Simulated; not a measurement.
**SiGeC (singlet): the correlation ladder, cc-pVDZ**

How much of the correlation energy of SiGeC (singlet) does each wave-function method recover here?

Method: cc-pVDZ, core rule «outside noble gas», up to 20 orbitals frozen; program: unnamed code, Gaussian basis.

The runs, in order: UHF; CCSD(T) on RHF; CCSD(T) on UHF; BCCD(T) on RHF; CISD; CCSDT(Q) on RHF; CCSDT(Q) on UHF; CASSCF and MRCISD+Q, 8 electrons in 8 orbitals; CASSCF and NEVPT2, 8 electrons in 8 orbitals.

25 further runs of the same task are left out: 11 that didn't finish, 14 set aside as unsound or not needed. Runs told in other sessions of the task aren't counted.

## Step 1: The system

The geometry is a PBE0/def2-TZVP stationary point (not a proven minimum) of the parent state, kept for this charge and spin. No spin-orbit coupling is included. The filled d shell of Ge may be among the frozen orbitals whatever the setting's name suggests.

3 atoms, charge 0, spin multiplicity 1.

Atoms are counted from 1 here; the program's logs count them from 0.

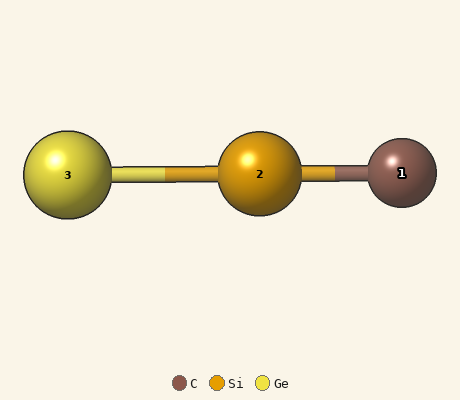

The structure; carbon brown, silicon amber, germanium yellow; atoms are numbered from 1 in the order of the file.

Coordinates:

```
C     0.00000    0.00000   -1.88867
Si    0.00000    0.00000   -0.19707
Ge    0.00000    0.00000    2.08573
```

In the tables R marks a restricted determinant and U an unrestricted one; 'frontier' is the active space of 8 electrons in 8 orbitals; energies count from the table's Hartree-Fock row.

## Step 2: UHF

in.yaml reads:

```yaml
crystal:
  periodic: [false, false, false]
  atoms:
    - {symbol: C, position_ang: [0.000000, 0.000000, -1.888667]}
    - {symbol: Si, position_ang: [0.000000, 0.000000, -0.197067]}
    - {symbol: Ge, position_ang: [0.000000, 0.000000, 2.085733]}
basis:
  gaussian: {orbitals: cc-pVDZ}
magnetization: {spin_polarized: true, initial_magnetization: 0}
hamiltonian: {xc: hf}
output: {orbitals: {seedname: orbitals}}
```

The run is started by

```console
$ dft run in.yaml --threads 1 --pin off --events-out ev --progress --plain --max-ram 2393MiB
```

Standard output:

```text
Functional definition: HF
  name "HF"
  cite "Fock, Z. Phys. 61, 126 (1930) doi:10.1007/BF01340294"
  parent pbe
  exchange = exact_x
  correlation = 0
647 factors; integrals over basis functions are off by at most 9.3e-4 eV
mean field evaluation 1: about -65350.2442 eV, gradient 3.0e1 eV
mean field evaluation 2: about -65350.2474 eV, gradient 3.0e1 eV
mean field evaluation 4: about -65357.4870 eV, gradient 6.6e0 eV
mean field evaluation 8: about -65358.0496 eV, gradient 1.3e-1 eV
mean field evaluation 16: about -65358.0507 eV, gradient 1.7e-3 eV
mean field evaluation 32: about -65359.2735 eV, gradient 2.9e-4 eV
mean field evaluation 64: about -65359.8294 eV, gradient 6.6e-1 eV
mean field evaluation 96: about -65356.6693 eV, gradient 9.8e0 eV
mean field evaluation 128: about -65356.6209 eV, gradient 4.4e0 eV
mean field evaluation 160: about -65358.8085 eV, gradient 2.9e0 eV
mean field evaluation 192: about -65358.7234 eV, gradient 3.2e0 eV
mean field evaluation 224: about -65358.7340 eV, gradient 1.2e0 eV
mean field evaluation 256: about -65355.6983 eV, gradient 4.3e0 eV
mean field evaluation 288: about -65359.1397 eV, gradient 1.3e0 eV
mean field evaluation 320: about -65359.0603 eV, gradient 1.1e0 eV
mean field evaluation 352: about -65320.7452 eV, gradient 6.4e1 eV
mean field evaluation 384: about -65359.7354 eV, gradient 2.6e0 eV
mean field -65359.86512254 eV, -2401.9307407457 hartree, gradient 1.3e-5 eV, S^2 1.646582; 9 other end points of the search recorded, 0 dependent functions left out
reference -65359.86512254 eV, -2401.9307407457 hartree; 26, 26 occupied and 33, 33 virtual orbitals, 647 factors
Total energy: -65359.86512254 eV, -2401.9307407457 hartree
```

Run time: 9.5 s. Hardware: 1 thread of Arm Neoverse V2, shared host.

From the report: ⟨S²⟩ of the determinant 1.647 (pure singlet: 0.00). The determinant of HF (⟨S²⟩ 1.65) is far from a pure spin state, so its energy mixes those of several spin states; that is harmless only where they are near-degenerate.

The unrestricted solution breaks the spin symmetry, so the restricted determinant is unstable here.

## Step 3: CCSD(T) on RHF

in.yaml: that of step 2 with these lines changed.

```diff
@@ -8,4 +8,4 @@
   gaussian: {orbitals: cc-pVDZ}
-magnetization: {spin_polarized: true, initial_magnetization: 0}
-hamiltonian: {xc: hf}
-output: {orbitals: {seedname: orbitals}}
+magnetization: {spin_polarized: false}
+correlation: {method: ccsd_t, electrons: outside_noble_gas}
+output: {forces: true}
```

Launched as before.

Standard output, cut to the lines that bear on the results:

```text
Functional definition: HF
  name "HF"
  cite "Fock, Z. Phys. 61, 126 (1930) doi:10.1007/BF01340294"
  parent pbe
[...]
647 factors; integrals over basis functions are off by at most 9.3e-4 eV
[...]
mean field -65358.18422404 eV, -2401.8689688650 hartree, gradient 2.3e-6 eV, S^2 0.000000; 11 other end points of the search recorded, 0 dependent functions left out; unrestricted orbitals would lower it
determinant -65358.18422404 eV, -2401.8689688650 hartree, with singles and doubles -65367.05607741 eV, -2402.1950034629 hartree
determinant -65358.05069816 eV, -2401.8640618793 hartree, with singles and doubles -65367.02020380 eV, -2402.1936851319 hartree
determinant -65355.88867961 eV, -2401.7846091633 hartree, with singles and doubles -65363.52187174 eV, -2402.0651238001 hartree
[...]
unrestricted determinant -65359.86512254 eV, -2401.9307407456 hartree, S^2 1.6466
20 core orbitals not correlated: weight in the atoms' cores, before any rotation towards them, 1.000 or more for the frozen orbitals, at most 0.000 for the correlated occupied ones
reference -65358.05069816 eV, -2401.8640618793 hartree; 6, 6 occupied and 33, 33 virtual orbitals, 647 factors
second order -8.88299412 eV of doubles, -0.00000000 eV of singles
cycle   1  -8.96771221 eV  change   -3.4e-6 eV  update   2.5e-6
cycle   2  -8.96771100 eV  change    1.2e-6 eV  update   1.3e-6
perturbative correction -1.00422976 eV, -0.0369047631 hartree
[...]
Total energy: -65368.02263891 eV, -2402.2305239429 hartree
Atom 0 at     0.000000     0.000000    -1.888667 Å, force    -0.000000    -0.000000    -3.354153 eV/Å
Atom 1 at     0.000000     0.000000    -0.197067 Å, force     0.000000     0.000000     3.048045 eV/Å
Atom 2 at     0.000000     0.000000     2.085733 Å, force    -0.000000    -0.000000     0.306109 eV/Å
Dipole moment:    -0.000000    -0.000000     0.848258 e Å
```

Run time: 20 s. Hardware: 1 thread of Arm Neoverse V2, shared host.

From the report: correlation -9.9719 eV; T1 0.049; largest double amplitude 0.16.

## Step 4: CCSD(T) on UHF

in.yaml: that of step 3 with these lines changed.

```diff
@@ -8,3 +8,3 @@
   gaussian: {orbitals: cc-pVDZ}
-magnetization: {spin_polarized: false}
+magnetization: {spin_polarized: true, initial_magnetization: 0}
 correlation: {method: ccsd_t, electrons: outside_noble_gas}
```

The command is unchanged.

Standard output, cut to the lines that bear on the results:

```text
Functional definition: HF
  name "HF"
  cite "Fock, Z. Phys. 61, 126 (1930) doi:10.1007/BF01340294"
  parent pbe
[...]
647 factors; integrals over basis functions are off by at most 9.3e-4 eV
[...]
mean field -65359.86512254 eV, -2401.9307407457 hartree, gradient 2.8e-6 eV, S^2 1.646582; 25 other end points of the search recorded, 0 dependent functions left out
determinant -65359.86512254 eV, -2401.9307407457 hartree, with singles and doubles -65367.16593498 eV, -2402.1990406540 hartree
determinant -65359.69408468 eV, -2401.9244552201 hartree, with singles and doubles -65366.45852455 eV, -2402.1730438005 hartree
determinant -65359.33105018 eV, -2401.9111139482 hartree, with singles and doubles -65366.82781461 eV, -2402.1866149596 hartree
determinant -65359.27354638 eV, -2401.9090007229 hartree, with singles and doubles -65366.96129145 eV, -2402.1915201429 hartree
[...]
reference -65359.86512254 eV, -2401.9307407457 hartree; 6, 6 occupied and 33, 33 virtual orbitals, 647 factors
second order -5.96539286 eV of doubles, -0.00000000 eV of singles
cycle   1  -7.36466126 eV  change    3.8e-6 eV  update   3.2e-6
[...]
cycle   7  -7.36465985 eV  change    1.5e-7 eV  update   8.7e-8
perturbative correction -0.54834014 eV, -0.0201511283 hartree
WARN: the results are in doubt because among natural orbitals full CI differs from the method by -0.143 eV
[...]
Total energy: -65367.77812253 eV, -2402.2215381316 hartree
Atom 0 at     0.000000     0.000000    -1.888667 Å, force     0.000000    -0.000000    -3.221783 eV/Å
Atom 1 at     0.000000     0.000000    -0.197067 Å, force    -0.000000     0.000000     2.930699 eV/Å
Atom 2 at     0.000000     0.000000     2.085733 Å, force     0.000000     0.000000     0.291084 eV/Å
Dipole moment:     0.000000     0.000000     0.857540 e Å
In doubt: among natural orbitals full CI differs from the method by -0.143 eV
```

It took 58 s on 1 thread of Arm Neoverse V2, shared host.

From the report: ⟨S²⟩ of the determinant 1.647 (pure singlet: 0.00); correlation -7.9130 eV; T1 0.088; largest double amplitude 0.11. The determinant of CCSD(T) (⟨S²⟩ 1.65) is far from a pure spin state, so its energy mixes those of several spin states; high orders of coupled cluster remove much of that, low ones don't. The program marks this result as in doubt; its last lines say why.

## Step 5: BCCD(T) on RHF

in.yaml: that of step 4 with these lines changed.

```diff
@@ -8,4 +8,3 @@
   gaussian: {orbitals: cc-pVDZ}
-magnetization: {spin_polarized: true, initial_magnetization: 0}
-correlation: {method: ccsd_t, electrons: outside_noble_gas}
-output: {forces: true}
+magnetization: {spin_polarized: false}
+correlation: {method: bccd_t, electrons: outside_noble_gas}
```

The command is unchanged.

Standard output, cut to the lines that bear on the results:

```text
Functional definition: HF
  name "HF"
  cite "Fock, Z. Phys. 61, 126 (1930) doi:10.1007/BF01340294"
  parent pbe
[...]
647 factors; integrals over basis functions are off by at most 9.3e-4 eV
[...]
mean field -65358.18422404 eV, -2401.8689688650 hartree, gradient 2.3e-6 eV, S^2 0.000000; 11 other end points of the search recorded, 0 dependent functions left out; unrestricted orbitals would lower it
determinant -65358.18422404 eV, -2401.8689688650 hartree, with singles and doubles -65367.05607741 eV, -2402.1950034629 hartree
determinant -65358.05069816 eV, -2401.8640618793 hartree, with singles and doubles -65367.02020380 eV, -2402.1936851319 hartree
determinant -65355.88867961 eV, -2401.7846091633 hartree, with singles and doubles -65363.52187174 eV, -2402.0651238001 hartree
determinant -65354.55232934 eV, -2401.7354991964 hartree, with singles and doubles -65363.62517701 eV, -2402.0689201988 hartree
determinant -65358.18422404 eV, -2401.8689688650 hartree, with singles and doubles -65367.08616645 eV, -2402.1961092146 hartree
determinant -65358.05069816 eV, -2401.8640618793 hartree, with singles and doubles -65367.01840696 eV, -2402.1936190994 hartree
[...]
unrestricted determinant -65359.86512254 eV, -2401.9307407456 hartree, S^2 1.6466
20 core orbitals not correlated: weight in the atoms' cores, before any rotation towards them, 1.000 or more for the frozen orbitals, at most 0.000 for the correlated occupied ones
reference -65358.05069816 eV, -2401.8640618793 hartree; 6, 6 occupied and 33, 33 virtual orbitals, 647 factors
second order -8.88299412 eV of doubles, -0.00000000 eV of singles
cycle   1  -8.70238598 eV  change    2.7e-1 eV  update   4.2e-2
[...]
cycle  12  -8.84631192 eV  change   -5.9e-6 eV  update   3.7e-6
perturbative correction -1.14240233 eV, -0.0419825112 hartree
WARN: the results are in doubt because among natural orbitals full CI differs from the method by -0.098 eV
Total energy: -65368.03941241 eV, -2402.2311403575 hartree
In doubt: among natural orbitals full CI differs from the method by -0.098 eV
```

Run time: 19 s. Hardware: 1 thread of Arm Neoverse V2, shared host.

From the report: correlation -9.9887 eV; largest double amplitude 0.15. The program marks this result as in doubt; its last lines say why.

## Step 6: CISD

in.yaml: that of step 5 with these lines changed.

```diff
@@ -8,3 +8,2 @@
   gaussian: {orbitals: cc-pVDZ}
-magnetization: {spin_polarized: false}
-correlation: {method: bccd_t, electrons: outside_noble_gas}
+correlation: {active_space: {ras: {orbitals: [6, 0, 33], electrons: 12, max_holes: 2, max_particles: 2}, fixed_orbitals: true}}
```

Same command.

Standard output, cut to the lines that bear on the results:

```text
Functional definition: HF
  name "HF"
  cite "Fock, Z. Phys. 61, 126 (1930) doi:10.1007/BF01340294"
  parent pbe
[...]
647 factors; integrals over basis functions are off by at most 9.3e-4 eV
[...]
mean field -65358.18422404 eV, -2401.8689688650 hartree, gradient 2.3e-6 eV, S^2 0.000000; 11 other end points of the search recorded, 0 dependent functions left out
reference -65358.18422404 eV, -2401.8689688650 hartree; 26, 26 occupied and 33, 33 virtual orbitals, 647 factors
state -65365.61340770 eV, -2402.1419863288 hartree
Total energy: -65365.61340770 eV, -2402.1419863288 hartree
```

Run time: 3.7 s. Hardware: 1 thread of Arm Neoverse V2, shared host.

From the report: 15,103 determinants.

## Step 7: CCSDT(Q) on RHF

in.yaml: that of step 6 with these lines changed.

```diff
@@ -8,2 +8,3 @@
   gaussian: {orbitals: cc-pVDZ}
-correlation: {active_space: {ras: {orbitals: [6, 0, 33], electrons: 12, max_holes: 2, max_particles: 2}, fixed_orbitals: true}}
+magnetization: {spin_polarized: false}
+correlation: {method: ccsdt_q, electrons: outside_noble_gas}
```

Launched as before.

Standard output, cut to the lines that bear on the results:

```text
Functional definition: HF
  name "HF"
  cite "Fock, Z. Phys. 61, 126 (1930) doi:10.1007/BF01340294"
  parent pbe
[...]
1115 factors; integrals over basis functions are off by at most 2.2e-7 eV
[...]
mean field -65358.18428619 eV, -2401.8689711489 hartree, gradient 2.2e-6 eV, S^2 0.000000; 12 other end points of the search recorded, 0 dependent functions left out; unrestricted orbitals would lower it
[...]
determinant -65358.18428619 eV, -2401.8689711489 hartree, with singles and doubles -65367.05614558 eV, -2402.1950059680 hartree
determinant -65358.05076287 eV, -2401.8640642576 hartree, with singles and doubles -65367.02027461 eV, -2402.1936877341 hartree
determinant -65355.88872944 eV, -2401.7846109946 hartree, with singles and doubles -65363.52194247 eV, -2402.0651263994 hartree
determinant -65354.55238800 eV, -2401.7355013525 hartree, with singles and doubles -65363.62524787 eV, -2402.0689228029 hartree
determinant -65358.18428619 eV, -2401.8689711489 hartree, with singles and doubles -65367.08623556 eV, -2402.1961117542 hartree
determinant -65358.05076287 eV, -2401.8640642576 hartree, with singles and doubles -65367.01847666 eV, -2402.1936216608 hartree
[...]
unrestricted determinant -65359.86519654 eV, -2401.9307434651 hartree, S^2 1.6466
20 core orbitals not correlated: weight in the atoms' cores, before any rotation towards them, 1.000 or more for the frozen orbitals, at most 0.000 for the correlated occupied ones
reference -65358.05076287 eV, -2401.8640642576 hartree; 6, 6 occupied and 33, 33 virtual orbitals, 1115 factors
second order -8.88300939 eV of doubles, -0.00000000 eV of singles
cycle   1  -7.78649491 eV  change     1.1e0 eV  update   3.3e-1
[...]
cycle  23  -9.93613758 eV  change   -1.4e-6 eV  update   1.3e-6
perturbative correction -0.21478113 eV, -0.0078930609 hartree
Total energy: -65368.20168158 eV, -2402.2371036397 hartree
```

It took 32 s on 1 thread of Arm Neoverse V2, shared host.

From the report: correlation -10.1509 eV; T1 0.052; largest double amplitude 0.22.

## Step 8: CCSDT(Q) on UHF

in.yaml: that of step 7 with these lines changed.

```diff
@@ -8,3 +8,3 @@
   gaussian: {orbitals: cc-pVDZ}
-magnetization: {spin_polarized: false}
+magnetization: {spin_polarized: true, initial_magnetization: 0}
 correlation: {method: ccsdt_q, electrons: outside_noble_gas}
```

The command is unchanged.

Standard output, cut to the lines that bear on the results:

```text
Functional definition: HF
  name "HF"
  cite "Fock, Z. Phys. 61, 126 (1930) doi:10.1007/BF01340294"
  parent pbe
[...]
1115 factors; integrals over basis functions are off by at most 2.2e-7 eV
[...]
mean field -65359.86519654 eV, -2401.9307434652 hartree, gradient 1.1e-6 eV, S^2 1.646583; 24 other end points of the search recorded, 0 dependent functions left out
determinant -65359.86519654 eV, -2401.9307434652 hartree, with singles and doubles -65367.16600417 eV, -2402.1990431966 hartree
determinant -65359.69415362 eV, -2401.9244577538 hartree, with singles and doubles -65366.45859065 eV, -2402.1730462295 hartree
determinant -65359.33111600 eV, -2401.9111163674 hartree, with singles and doubles -65366.82788383 eV, -2402.1866175035 hartree
determinant -65359.27361350 eV, -2401.9090031893 hartree, with singles and doubles -65366.96136139 eV, -2402.1915227134 hartree
[...]
determinant -65358.18428619 eV, -2401.8689711489 hartree, with singles and doubles -65367.08623273 eV, -2402.1961116503 hartree
determinant -65359.07624392 eV, -2401.9017499910 hartree, with singles and doubles -65367.05476662 eV, -2402.1949552921 hartree
determinant -65358.05076287 eV, -2401.8640642576 hartree, with singles and doubles -65367.02097518 eV, -2402.1937134795 hartree
20 core orbitals not correlated: weight in the atoms' cores, before any rotation towards them, 1.000 or more for the frozen orbitals, at most 0.000 for the correlated occupied ones
reference -65359.86519654 eV, -2401.9307434652 hartree; 6, 6 occupied and 33, 33 virtual orbitals, 1115 factors
second order -5.96538739 eV of doubles, -0.00000000 eV of singles
cycle   1  -6.65503543 eV  change   -6.9e-1 eV  update   1.4e-1
[...]
cycle  30  -8.13716549 eV  change   -1.7e-7 eV  update   1.1e-6
perturbative correction -0.20885700 eV, -0.0076753530 hartree
Total energy: -65368.21121903 eV, -2402.2374541343 hartree
```

Wall time 1.9 min (1 thread of Arm Neoverse V2, shared host); peak memory 0.45 GiB.

From the report: ⟨S²⟩ of the determinant 1.647 (pure singlet: 0.00); correlation -8.3460 eV; T1 0.137; largest double amplitude 0.22. The determinant of CCSDT(Q) (⟨S²⟩ 1.65) is far from a pure spin state, so its energy mixes those of several spin states; high orders of coupled cluster remove much of that, low ones don't.

(Continued in part 2 of 2.)
